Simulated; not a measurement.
# SiC: random displacements, part 2 of 2

The task, for SiC: see what random moves of the atoms cost.

DFT r2SCAN, scalar-relativistic, plane waves, PAW. Earlier steps stand in the parts before.

### Step 9. Point rms move = 0.326 Å

The COD entry's cell or inner coordinates are ideal or old and differ from later refinements, so a difference from it is no clean test against experiment.

input.yaml reads:

```yaml
crystal:
  lattice:
    - [4.348, 0.0, 0.0]
    - [0.0, -4.348, 0.0]
    - [0.0, 0.0, -4.348]
  atoms:
    - { symbol: Si, position: [0.0208762584, 0.4767057956, 0.4998301061] }
    - { symbol: Si, position: [0.4885611296, -0.0088650079, 0.4987269553] }
    - { symbol: Si, position: [0.4883087551, 0.5842518044, -0.0569551918] }
    - { symbol: Si, position: [-0.0063485158, 0.0260552856, -0.0113792195] }
    - { symbol: C, position: [0.781144584, 0.7638933455, 0.7311303789] }
    - { symbol: C, position: [0.2189754888, 0.1956715254, 0.6777006491] }
    - { symbol: C, position: [0.2673790261, 0.7606669727, 0.2755899223] }
    - { symbol: C, position: [0.7411032738, 0.2016202788, 0.3853563995] }
basis:
  ecutwfc: 500
kpoints:
  mp_grid: { grid: [6, 6, 6] }
hamiltonian:
  xc: r2scan
scf:
  occupations: { method: gaussian, width: 0.05 }
output:
  forces: true
  stress: true
  eigenvalues: true
```

On the command line:

```console
> dft run input.yaml --threads 2 --pin off --max-ram 5120MiB --backend cpu --events-out ev --progress --plain --runs-dir out
```

Output (excerpt; [...] marks lines left out):

```text
[...]
SCF converged after 7 iterations
Free energy (F): -3556.072153 eV
[...]
E sigma→0 (E₀):  -3556.071598 eV
Entropy (-TS):   -0.001110 eV (-0.139 meV/atom)
Fermi energy:    10.712298 eV
[...]
--- Forces (eV/Å), atoms counted from 1 ---
  atom   1  Si    -2.45812998    -3.41559389     1.40065210
  atom   2  Si    -2.97672899     6.36769297    -2.79818116
  atom   3  Si    -1.03948493     3.84510302    -2.66424278
  atom   4  Si    -0.38673527     1.22652341    -3.06332036
  atom   5  C     -0.10871908     1.12498695    -1.54890719
  atom   6  C      0.74713260    -3.51858268    -7.73005822
  atom   7  C     -2.73925273     2.83690612     5.58443353
  atom   8  C      8.96186668    -8.46706503    10.81984932
[...]
--- Stress (GPa, compression-positive) ---
       45.394515     -12.853620       1.772868
      -12.853620      35.587368      -8.042212
        1.772874      -8.042218      13.602284
  P = ⅓ Tr σ = 31.5281 GPa (315.281 kbar)
--- Band table (eV; the first three rows and the last of 112) ---
  k-point 0: bands = ["-7.3095", "-2.5555", "-2.1844", "-1.3744", "0.4590", "1.2894", "2.0609", "5.0358", "5.2594", "5.6491", "5.9301", "6.4132", "6.9266", "8.2308", "9.2713", "9.3078", "10.6373", "11.4219", "12.3593", "13.1000", "13.8900", "14.6295", "15.1802", "17.3219"]
[...]
```

Run time: 21 s. Hardware: 2 threads of Arm Neoverse V2, shared host; peak memory 0.56 GiB.

### Step 10. At rms move = 0.244 Å

input.yaml reads:

```yaml
crystal:
  lattice:
    - [4.3706757986, -0.0375439984, 0.0085794118]
    - [0.0375439984, -4.3599183186, -0.0057272777]
    - [-0.0085794118, -0.0057272777, -4.3794234903]
  atoms:
    - { symbol: Si, position: [-0.0103148865, 0.5305847502, 0.4904477093] }
    - { symbol: Si, position: [0.5010264422, 0.0486696448, 0.5416437935] }
    - { symbol: Si, position: [0.4774536307, 0.4459019633, -0.0658886381] }
    - { symbol: Si, position: [0.0522226088, -0.0253345862, 0.0196899555] }
    - { symbol: C, position: [0.6917725556, 0.7709853239, 0.7772228363] }
    - { symbol: C, position: [0.2553438621, 0.2687826336, 0.7247087951] }
    - { symbol: C, position: [0.2455981929, 0.7246347056, 0.2716185481] }
    - { symbol: C, position: [0.7868975941, 0.2357755647, 0.2405570004] }
basis:
  ecutwfc: 500
kpoints:
  mp_grid: { grid: [6, 6, 6] }
hamiltonian:
  xc: r2scan
scf:
  occupations: { method: gaussian, width: 0.05 }
output:
  forces: true
  stress: true
  eigenvalues: true
```

On the command line:

```console
> dft run input.yaml --threads 2 --pin off --max-ram 5120MiB --backend cpu --events-out ev --progress --plain --runs-dir out
```

Output (excerpt; [...] marks lines left out):

```text
Warning: RAYON_NUM_THREADS=2 ignored (pool sized by the plan → 2); use --threads N
[...]
Pseudopotentials: kind: paw
Pseudopotential: Si, paw, valence charge 4, recommended cutoff 500 eV (meta_gga), Si.paw
Pseudopotential: C, paw, valence charge 4, recommended cutoff 500 eV (meta_gga), C.paw
Functional definition: r2SCAN
[...]
Crystal: 8 atoms, lattice volume = 83.447 Å³
Basis set: ecut = 500 eV, 2103 PW (Γ), exchange–correlation on 128×128×128 points (64 copies of the dense FFT grid, shifted against one another)
Bands: 24, of which v1, the nominal top of the filled ones, is band 16 counted from 1 (15 counted from 0)
Symmetry: 1 space group operations
Space group: P1 (ITA 1), of the structure as read, at distance tolerance 4.4e-5 Å
k-points: 112 of 216 (time reversal used)
[...]
SCF converged after 7 iterations
Free energy (F): -3559.554619 eV
[...]
E sigma→0 (E₀):  -3559.554619 eV
Fermi energy:    9.950933 eV
[...]
--- Forces (eV/Å), atoms counted from 1 ---
  atom   1  Si    -3.01796304     1.64795651    -0.76678396
  atom   2  Si     3.49056248     5.61156481     7.37059441
  atom   3  Si     7.55694242    -7.94826114   -11.07262152
  atom   4  Si    -4.33040848    -1.09802432     0.67905563
  atom   5  C      4.56773068     1.39231944     0.79907909
  atom   6  C     -9.42755420     3.06927606     1.46082060
  atom   7  C      3.41539585    -1.70207066     1.87650467
  atom   8  C     -2.25476581    -0.97273574    -0.34662051
[...]
--- Stress (GPa, compression-positive) ---
       12.265258      -1.092206      -6.221042
       -1.092202      16.733537       6.320463
       -6.221046       6.320461      11.831707
  P = ⅓ Tr σ = 13.6102 GPa (136.102 kbar)
--- Band table (eV; the first three rows and the last of 112) ---
[... band rows left out ...]
[...]
```

It took 20 s on 2 threads of Arm Neoverse V2, shared host; peak memory 0.56 GiB.

### Step 11. Point rms move = 0.229 Å

input.yaml reads:

```yaml
crystal:
  lattice:
    - [4.3545341994, 0.1744548651, 0.1310952669]
    - [-0.1744548651, -4.1647948597, 0.2274137892]
    - [-0.1310952669, 0.2274137892, -4.1915418289]
  atoms:
    - { symbol: Si, position: [0.0222540336, 0.5249153725, 0.4880896953] }
    - { symbol: Si, position: [0.5012189663, 0.0191407678, 0.4820582248] }
    - { symbol: Si, position: [0.5040810696, 0.4996999457, -0.0504760629] }
    - { symbol: Si, position: [0.0221716784, 0.0463737713, 0.0094469762] }
    - { symbol: C, position: [0.7472658962, 0.685996974, 0.796972667] }
    - { symbol: C, position: [0.1978096396, 0.2726960802, 0.7648124504] }
    - { symbol: C, position: [0.2300125893, 0.7130343348, 0.290213278] }
    - { symbol: C, position: [0.775186127, 0.2381427537, 0.2188827711] }
basis:
  ecutwfc: 500
kpoints:
  mp_grid: { grid: [6, 6, 6] }
hamiltonian:
  xc: r2scan
scf:
  occupations: { method: gaussian, width: 0.05 }
output:
  forces: true
  stress: true
  eigenvalues: true
```

On the command line:

```console
> dft run input.yaml --threads 2 --pin off --max-ram 5120MiB --backend cpu --events-out ev --progress --plain --runs-dir out
```

Output (excerpt; [...] marks lines left out):

```text
Warning: RAYON_NUM_THREADS=2 ignored (pool sized by the plan → 2); use --threads N
[...]
Pseudopotentials: kind: paw
Pseudopotential: Si, paw, valence charge 4, recommended cutoff 500 eV (meta_gga), Si.paw
Pseudopotential: C, paw, valence charge 4, recommended cutoff 500 eV (meta_gga), C.paw
Functional definition: r2SCAN
[...]
Crystal: 8 atoms, lattice volume = 75.582 Å³
Basis set: ecut = 500 eV, 1923 PW (Γ), exchange–correlation on 128×128×128 points (64 copies of the dense FFT grid, shifted against one another)
Bands: 24, of which v1, the nominal top of the filled ones, is band 16 counted from 1 (15 counted from 0)
Symmetry: 1 space group operations
Space group: P1 (ITA 1), of the structure as read, at distance tolerance 4.2e-5 Å
k-points: 112 of 216 (time reversal used)
[...]
SCF converged after 7 iterations
Free energy (F): -3555.154449 eV
[...]
E sigma→0 (E₀):  -3555.154449 eV
Fermi energy:    11.369038 eV
[...]
--- Forces (eV/Å), atoms counted from 1 ---
  atom   1  Si    -9.79260876     6.56331307    -8.36295931
  atom   2  Si     0.93840937     1.01263679    -1.61410198
  atom   3  Si    -6.48895705     5.57266680   -11.12402882
  atom   4  Si    -1.37141007     8.86427741    -0.18792610
  atom   5  C     10.13693103   -11.21151343     9.50208809
  atom   6  C      3.57967194     0.93466788     5.59819618
  atom   7  C      9.30720601    -9.29779366     9.83631862
  atom   8  C     -6.30914676    -2.43832007    -3.64752192
[...]
--- Stress (GPa, compression-positive) ---
       58.190225     -42.372762      16.689920
      -42.372746      51.479953       4.222543
       16.689923       4.222529      54.418640
  P = ⅓ Tr σ = 54.6963 GPa (546.963 kbar)
--- Band table (eV; the first three rows and the last of 112) ---
[... band rows left out ...]
[...]
```

It took 21 s on 2 threads of Arm Neoverse V2, shared host; peak memory 0.55 GiB.

### Step 12. Results of the scan

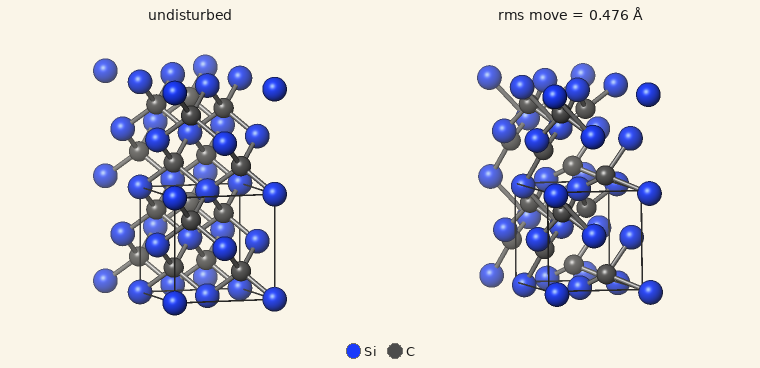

The undisturbed cell and the costliest point of the scan, at one scale, with neighbouring cells.

All points in order; energies are free energies above the reference cell:

| rms move (Å) | ΔE (meV/atom) | largest force (eV/Å) | shortest distance (Å) | pressure (GPa) | gap on the mesh (eV) |
| --- | --- | --- | --- | --- | --- |
| 0.000 | 0.0 | 0.00 | 1.88 | 1.3 | 1.71 |
| 0.048 | 53.2 | 2.62 | 1.80 | 1.7 | 1.27 |
| 0.060 | 84.7 | 2.52 | 1.77 | 9.6 | 1.39 |
| 0.183 | 962.5 | 32.83 | 1.35 | 44.4 | 1.11 |
| 0.211 | 886.1 | 10.36 | 1.57 | 12.6 | 0.00 |
| 0.229 | 1272.5 | 17.85 | 1.48 | 54.7 | 0.47 |
| 0.244 | 722.4 | 15.58 | 1.55 | 13.6 | 0.34 |
| 0.326 | 1157.7 | 16.40 | 1.51 | 31.5 | 0.00 |
| 0.476 | 3698.0 | 49.22 | 1.25 | 132.8 | 0.00 |

Where the gap reads zero, the mesh chosen for the insulator is on the coarse side.

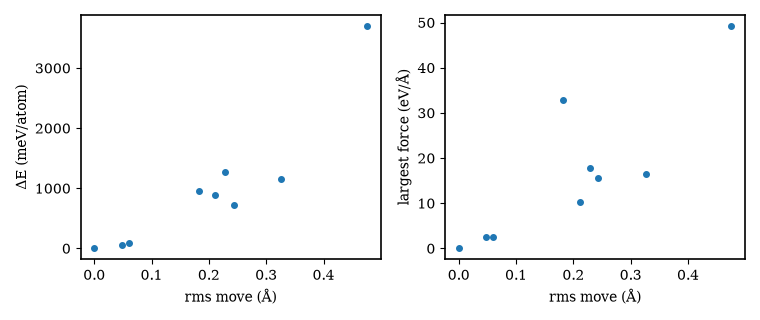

ΔE and largest force along the scan.

### Step 13. What came out

This closing draws on all 2 parts.

```
      quantity                                      value
costliest cell  3698.0 meV/atom at an rms move of 0.476 Å
```

**Reading.** The cost runs from 53.2 to 3698.0 meV/atom. Energy over the square of the rms move lies between 10.9 and 28.8 eV/Å² per atom; a harmonic solid under isotropic random moves would keep it roughly constant, while strain and close contacts change it. The gap on the mesh, 1.71 eV at the start, reads zero at rms move = 0.211. Where forces pass 15 eV/Å atoms stand far too close, the PAW spheres overlap strongly and those numbers are rough.
